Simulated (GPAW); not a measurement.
# RbCl: electron bands

RbCl in the cubic space group Fm3̄m, a = 6.579 Å. The bands below were taken from a PBE calculation by GPAW (a plane-wave cutoff of 450 eV). Dots are the computed points. Zero is the top of the valence band.

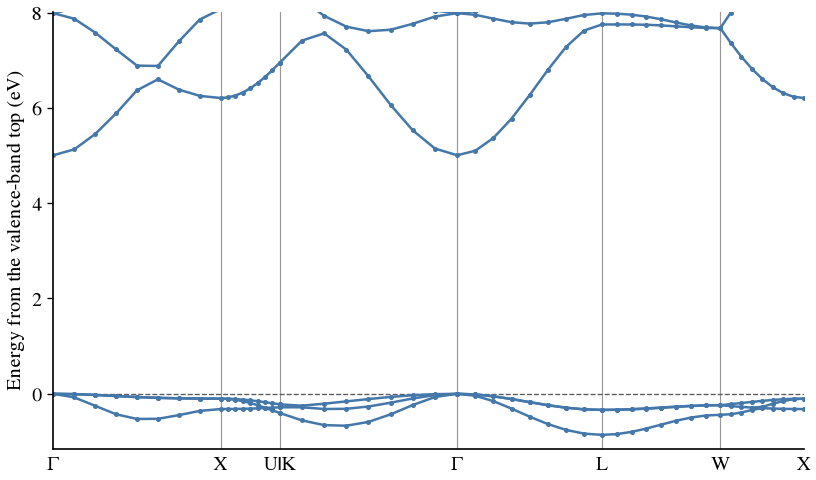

Both band edges lie at Γ on this path. The smallest gap on the path, 5.01 eV, is a vertical one to within 0.01 eV. The top valence bands (3 of them) reach down to −0.9 eV. PBE as a rule gives too small a gap, so the measured one is probably larger.

Measured cost of this study's runs, whether or not they are used above (GPAW, PBE, RbCl, 2 atoms, cutoff 450 eV), all on 8 MPI ranks of Intel Xeon 6975P-C (Granite Rapids), shared host:

| run | k-mesh | wall time |
| --- | --- | --- |
| SCF | 6×6×6 | 5.4 s |
| bands | – | 5.8 s |

Each time is that of one step. Some steps read the files of earlier runs, which need not all be listed here.
